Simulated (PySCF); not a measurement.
# BOF (fluoro(oxo)borane) at M06-L/cc-pVTZ

What is the energy change on altering one bond length of BOF (fluoro(oxo)borane) at M06-L/cc-pVTZ? The job is set up through a Python script.

The results are computed with PySCF 2.14.0.

4 further runs of the same task are left out: 1 that didn't finish, 3 set aside as unsound or not needed. Runs told in other sessions of the task aren't counted.

## (1) The molecule

BOF: 3 atoms, total charge 0, spin state singlet. As SMILES, `O=BF`. Geometry: relaxed at PBE0-D4/def2-TZVP.

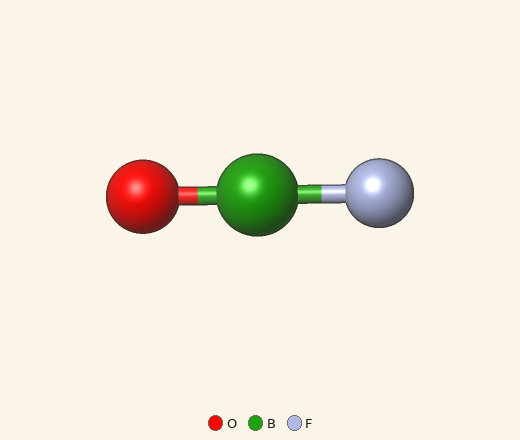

Viewed from a chosen angle; oxygen red, boron green, fluorine light blue.

## (2) A single-point energy at M06-L/cc-pVTZ

start.xyz reads:

```xyz
3
BFO
O      0.983100    -0.565100     0.479900
B      0.020300    -0.011600     0.009900
F     -1.003400     0.576800    -0.489800
```

run.py reads:

```python
# O=BF
from pyscf import gto, dft

mol = gto.Mole()
mol.atom = 'start.xyz'
mol.verbose = 4
mol.basis = 'cc-pvtz'
mol.max_memory = 1860
mol.charge = 0
mol.build()

mf = dft.RKS(mol)
mf.xc = 'm06-l'
mf.grids.level = 5
mf.conv_tol = 1e-10
mf.kernel()
if not mf.converged:
    mf = mf.newton().run(mf.mo_coeff, mf.mo_occ)

energy = mf.e_tot
print('E = %.10f Eh' % energy)
```

Command:

```console
$ OMP_NUM_THREADS=1 python run.py
```

The log of the run:

```text
PySCF version 2.14.0

[INPUT] num. atoms = 3
[INPUT] num. electrons = 22
[INPUT] charge = 0
[INPUT] spin (= nelec alpha-beta = 2S) = 0
[INPUT] symmetry False subgroup None
[INPUT] Mole.unit = angstrom
[INPUT] Symbol           X                Y                Z      unit          X                Y                Z       unit  Magmom
[INPUT]  1 O      0.983100000000  -0.565100000000   0.479900000000 AA    1.857789753060  -1.067884232992   0.906879567179 Bohr   0.0
[INPUT]  2 B      0.020300000000  -0.011600000000   0.009900000000 AA    0.038361440329  -0.021920823045   0.018708288633 Bohr   0.0
[INPUT]  3 F     -1.003400000000   0.576800000000  -0.489800000000 AA   -1.896151193389   1.089994028649  -0.925587855812 Bohr   0.0

nuclear repulsion = 51.4389501540037
number of shells = 27
number of NR pGTOs = 126
number of NR cGTOs = 90
basis = cc-pvtz
ecp = {}

******** <class 'pyscf.dft.rks.RKS'> ********
method = RKS
initial guess = minao
damping factor = 0
level_shift factor = 0
DIIS = <class 'pyscf.scf.diis.CDIIS'>
diis_start_cycle = 1
diis_space = 8
diis_damp = 0
SCF conv_tol = 1e-10
SCF conv_tol_grad = None
SCF max_cycles = 50
direct_scf = True
direct_scf_tol = 1e-13
XC library pyscf.dft.libxc version 7.0.0
    S. Lehtola, C. Steigemann, M. J.T. Oliveira, and M. A.L. Marques.,  SoftwareX 7, 1–5 (2018)
XC functionals = m06-l
    Y. Zhao and D. G. Truhlar.,  Theor. Chem. Acc. 120, 215 (2008)
radial grids:
    Treutler-Ahlrichs [JCP 102, 346 (1995); DOI:10.1063/1.469408] (M4) radial grids

becke partition: Becke, JCP 88, 2547 (1988); DOI:10.1063/1.454033
pruning grids: <function nwchem_prune>
grids dens level: 5
symmetrized grids: False
atomic radii adjust function: <function treutler_atomic_radii_adjust>
small_rho_cutoff = 0
Set gradient conv threshold to 1e-05
Initial guess from minao.
tot grids = 130016
init E= -200.297260267794
  HOMO = -0.460966441906426  LUMO = -0.0494461783326354  gap/eV = 11.19804
cycle= 1 E= -199.886889759793  delta_E= 0.41  |g|= 0.944  |ddm|= 1.63
  HOMO = -0.179359636717629  LUMO = 0.0103213379028571  gap/eV = 5.16148
cycle= 2 E= -198.77634242463  delta_E= 1.11  |g|= 2.42  |ddm|= 1.37
  HOMO = -0.330122401825144  LUMO = 0.0073058842839977  gap/eV = 9.18189
cycle= 3 E= -200.021349211592  delta_E= -1.25  |g|= 0.384  |ddm|= 1.13
  HOMO = -0.32134052518408  LUMO = -0.00722491471961462  gap/eV = 8.54752
cycle= 4 E= -200.045003899341  delta_E= -0.0237  |g|= 0.147  |ddm|= 0.191
  HOMO = -0.326721982328547  LUMO = -0.0106704976108922  gap/eV = 8.60020
cycle= 5 E= -200.047988878161  delta_E= -0.00298  |g|= 0.022  |ddm|= 0.0621
  HOMO = -0.323612997812849  LUMO = -0.00778056374193703  gap/eV = 8.59424
cycle= 6 E= -200.048085650744  delta_E= -9.68e-05  |g|= 0.00543  |ddm|= 0.014
  HOMO = -0.324567764263273  LUMO = -0.0079645737365297  gap/eV = 8.61521
cycle= 7 E= -200.048091411686  delta_E= -5.76e-06  |g|= 0.000538  |ddm|= 0.00266
  HOMO = -0.324563573200505  LUMO = -0.0079809716817909  gap/eV = 8.61465
cycle= 8 E= -200.048091458489  delta_E= -4.68e-08  |g|= 4.64e-05  |ddm|= 0.000455
  HOMO = -0.324567380867605  LUMO = -0.00798347864978055  gap/eV = 8.61469
cycle= 9 E= -200.048091458785  delta_E= -2.96e-10  |g|= 8.39e-06  |ddm|= 4.71e-05
  HOMO = -0.324568420770633  LUMO = -0.00798394330342234  gap/eV = 8.61470
cycle= 10 E= -200.048091458796  delta_E= -1.12e-11  |g|= 1.22e-06  |ddm|= 1.34e-05
  HOMO = -0.324568806896144  LUMO = -0.00798416255958934  gap/eV = 8.61471
Extra cycle  E= -200.048091458797  delta_E= -5.4e-13  |g|= 1.03e-06  |ddm|= 3.14e-06
converged SCF energy = -200.048091458797
E = -200.0480914588 Eh
```

It took 15 s on 1 thread of Arm Neoverse V2, shared host; peak memory 0.46 GiB.

## (3) The distorted shape at the same level

run.py reads:

```python
from pyscf import gto, dft

molecule = gto.M(
    atom=[
    ('O', (2.138439, -1.229288, 1.043890)),
    ('B', (0.020300, -0.011600, 0.009900)),
    ('F', (-1.003400, 0.576800, -0.489800)),
],
    verbose=4,
    spin=0,
    max_memory=1860,
    basis='cc-pvtz',
)

mf = dft.RKS(molecule, xc='m06-l')
mf.conv_tol = 1e-10
mf.grids.level = 5
mf.kernel()
if not mf.converged:
    mf = mf.newton().run(mf.mo_coeff, mf.mo_occ)

e_final = mf.e_tot
print('Final energy', e_final)
```

Command:

```console
$ OMP_NUM_THREADS=1 python run.py
```

The log of the run:

```text
PySCF version 2.14.0

[INPUT] num. atoms = 3
[INPUT] num. electrons = 22
[INPUT] charge = 0
[INPUT] spin (= nelec alpha-beta = 2S) = 0
[INPUT] symmetry False subgroup None
[INPUT] Mole.unit = angstrom
[INPUT] Symbol           X                Y                Z      unit          X                Y                Z       unit  Magmom
[INPUT]  1 O      2.138439000000  -1.229288000000   1.043890000000 AA    4.041064044089  -2.323017648214   1.972666204172 Bohr   0.0
[INPUT]  2 B      0.020300000000  -0.011600000000   0.009900000000 AA    0.038361440329  -0.021920823045   0.018708288633 Bohr   0.0
[INPUT]  3 F     -1.003400000000   0.576800000000  -0.489800000000 AA   -1.896151193389   1.089994028649  -0.925587855812 Bohr   0.0

nuclear repulsion = 36.2336101142087
number of shells = 27
number of NR pGTOs = 126
number of NR cGTOs = 90
basis = cc-pvtz
ecp = {}

******** <class 'pyscf.dft.rks.RKS'> ********
method = RKS
initial guess = minao
damping factor = 0
level_shift factor = 0
DIIS = <class 'pyscf.scf.diis.CDIIS'>
diis_start_cycle = 1
diis_space = 8
diis_damp = 0
SCF conv_tol = 1e-10
SCF conv_tol_grad = None
SCF max_cycles = 50
direct_scf = True
direct_scf_tol = 1e-13
XC library pyscf.dft.libxc version 7.0.0
    S. Lehtola, C. Steigemann, M. J.T. Oliveira, and M. A.L. Marques.,  SoftwareX 7, 1–5 (2018)
XC functionals = m06-l
    Y. Zhao and D. G. Truhlar.,  Theor. Chem. Acc. 120, 215 (2008)
radial grids:
    Treutler-Ahlrichs [JCP 102, 346 (1995); DOI:10.1063/1.469408] (M4) radial grids

becke partition: Becke, JCP 88, 2547 (1988); DOI:10.1063/1.454033
pruning grids: <function nwchem_prune>
grids dens level: 5
symmetrized grids: False
atomic radii adjust function: <function treutler_atomic_radii_adjust>
small_rho_cutoff = 0
Set gradient conv threshold to 1e-05
[... 1 set-up line as earlier in the session ...]
tot grids = 130016
init E= -199.746567451163
  HOMO = -0.340022416080259  LUMO = -0.2498051789591  gap/eV = 2.45494
cycle= 1 E= -198.827789802024  delta_E= 0.919  |g|= 1.53  |ddm|= 1.45
  HOMO = -0.150928093759218  LUMO = -0.0832560025633882  gap/eV = 1.84145
cycle= 2 E= -188.265706058809  delta_E= 10.6  |g|= 5.01  |ddm|= 3.12
  HOMO = -0.165267005311195  LUMO = 0.00575266976363942  gap/eV = 4.65368
cycle= 3 E= -192.47307049203  delta_E= -4.21  |g|= 2.65  |ddm|= 1.41
  HOMO = -0.349123708293437  LUMO = -0.186036980287996  gap/eV = 4.43782
cycle= 4 E= -198.418586911315  delta_E= -5.95  |g|= 1.81  |ddm|=  2.8
  HOMO = -0.358871386105061  LUMO = -0.185364435592343  gap/eV = 4.72136
cycle= 5 E= -198.451152996285  delta_E= -0.0326  |g|= 1.76  |ddm|= 0.0297
  HOMO = -0.359206971807766  LUMO = -0.182676099675852  gap/eV = 4.80365
cycle= 6 E= -198.495390663996  delta_E= -0.0442  |g|= 1.73  |ddm|= 0.0462
  HOMO = -0.219603960944107  LUMO = -0.187952182883787  gap/eV = 0.86129
cycle= 7 E= -199.571886943162  delta_E= -1.08  |g|= 0.57  |ddm|= 1.06
  HOMO = -0.279047976351743  LUMO = -0.241109124422636  gap/eV = 1.03237
cycle= 8 E= -199.445425106898  delta_E= 0.126  |g|= 0.916  |ddm|= 0.422
  HOMO = -0.283212892721223  LUMO = -0.241940152671132  gap/eV = 1.12309
cycle= 9 E= -199.398153980626  delta_E= 0.0473  |g|= 0.994  |ddm|= 0.0584
  HOMO = -0.249797235192691  LUMO = -0.228142684107937  gap/eV = 0.58925
cycle= 10 E= -199.62804307961  delta_E= -0.23  |g|= 0.469  |ddm|= 0.341
  HOMO = -0.229294817842985  LUMO = -0.220084985612945  gap/eV = 0.25061
cycle= 11 E= -199.697936430629  delta_E= -0.0699  |g|= 0.0703  |ddm|= 0.294
  HOMO = -0.223958523242837  LUMO = -0.21435533477889  gap/eV = 0.26132
cycle= 12 E= -199.697515569911  delta_E= 0.000421  |g|= 0.0816  |ddm|= 0.14
  HOMO = -0.230107122042506  LUMO = -0.216574594391778  gap/eV = 0.36824
cycle= 13 E= -199.699971247641  delta_E= -0.00246  |g|= 0.0058  |ddm|= 0.0697
  HOMO = -0.230042328633519  LUMO = -0.216548089041591  gap/eV = 0.36720
cycle= 14 E= -199.699978181045  delta_E= -6.93e-06  |g|= 0.00246  |ddm|= 0.00851
  HOMO = -0.230400885732539  LUMO = -0.216867806359696  gap/eV = 0.36825
cycle= 15 E= -199.699978786945  delta_E= -6.06e-07  |g|= 0.00117  |ddm|= 0.00178
  HOMO = -0.230293461148674  LUMO = -0.216795303696712  gap/eV = 0.36730
cycle= 16 E= -199.699979174225  delta_E= -3.87e-07  |g|= 0.000268  |ddm|= 0.000618
  HOMO = -0.23027983837532  LUMO = -0.216789999296314  gap/eV = 0.36708
cycle= 17 E= -199.699979200617  delta_E= -2.64e-08  |g|= 4.18e-05  |ddm|= 0.000206
  HOMO = -0.230279061228282  LUMO = -0.216789721413722  gap/eV = 0.36706
cycle= 18 E= -199.699979201095  delta_E= -4.78e-10  |g|= 7.81e-06  |ddm|= 3.23e-05
  HOMO = -0.230278216730869  LUMO = -0.216788833080404  gap/eV = 0.36706
cycle= 19 E= -199.699979201108  delta_E= -1.33e-11  |g|= 9.01e-07  |ddm|= 4.71e-06
  HOMO = -0.230277882091616  LUMO = -0.216788617833624  gap/eV = 0.36706
Extra cycle  E= -199.699979201104  delta_E= 4.46e-12  |g|= 3.6e-06  |ddm|= 3.83e-06
converged SCF energy = -199.699979201104
Final energy -199.69997920110364
```

Wall time 25 s (1 thread of Arm Neoverse V2, shared host); peak memory 0.47 GiB.

## (4) Results

Level: M06-L/cc-pVTZ.

```
                                                         quantity          value
                                        first shape: total energy  -200.04809 Eh
                                       first shape: dipole moment         2.08 D
                                         first shape: HOMO energy       -8.83 eV
                                         first shape: LUMO energy       -0.22 eV
                                       first shape: HOMO–LUMO gap        8.61 eV
                                    distorted shape: total energy  -199.69998 Eh
                                   distorted shape: dipole moment         4.18 D
                                     distorted shape: HOMO energy       -6.27 eV
                                     distorted shape: LUMO energy       -5.90 eV
                                   distorted shape: HOMO–LUMO gap        0.37 eV
energy change with the O1–B2 bond stretched from 1.206 to 2.653 Å       9.473 eV
```

What this shows: With the O1–B2 bond stretched from 1.206 to 2.653 Å the energy rises by 9.47 eV (218 kcal/mol). The first shape isn't relaxed at this level, so the change isn't measured from a minimum. A restricted reference can't describe the breaking bond well at this length. Mulliken charges (first shape) run from -0.25 on O1 to +0.45 on B2; they depend strongly on the basis.
